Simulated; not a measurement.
# Energy cuts through the bands of bilayer In₂Se₃

Two sheets of In₂Se₃, cut from the crystal (space group P1̄), with relaxed atoms (a = 3.975 Å in the plane). On the left, the states along lines of the zone; on the right, cuts at fixed wave vector, each scaled to its own maximum. Calculated with the PBEsol functional (a plane-wave cutoff of 420 eV and 12 × 12 × 1 k-points). Zero is the Fermi level.

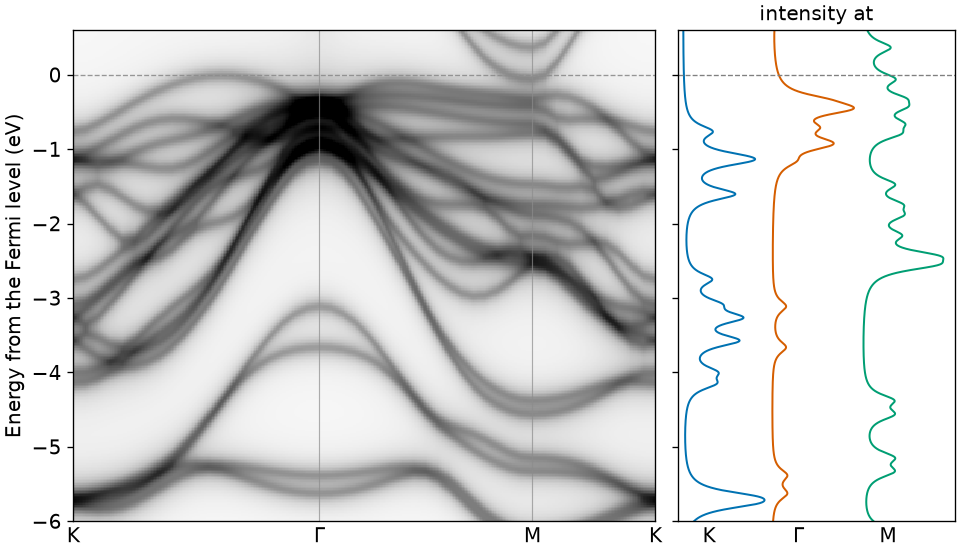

Bands cross the Fermi level on this path, so the sheet is a metal in this calculation. The curve at Γ has its uppermost filled peaks at −0.45, −0.71 and −0.92 eV.

For this picture levels are drawn 200 meV wide (full width at half height), and joined by number between the computed points, so a crossing can look like a narrow gap; dark means much weight. Kohn–Sham levels stand in for the energies that photoemission would measure, and matrix elements, which fade or hide some bands in a real spectrum, are left out. Photoemission itself sees only the part below zero. Whether In₂Se₃ takes this crystal structure at room conditions isn't tested here. Counted by oxidation states this would be a semiconductor: PBEsol makes gaps too small and may have closed this one, or nearly so. The run has no spin–orbit coupling, which matters for Se and In.

Cost of the run (SCF, states at listed k-points and DOS, PBEsol, In2Se3, 10 atoms, k-mesh 12×12×1, cutoff 420 eV): 70 s of wall time on 4 threads of Arm Neoverse V2, shared host.
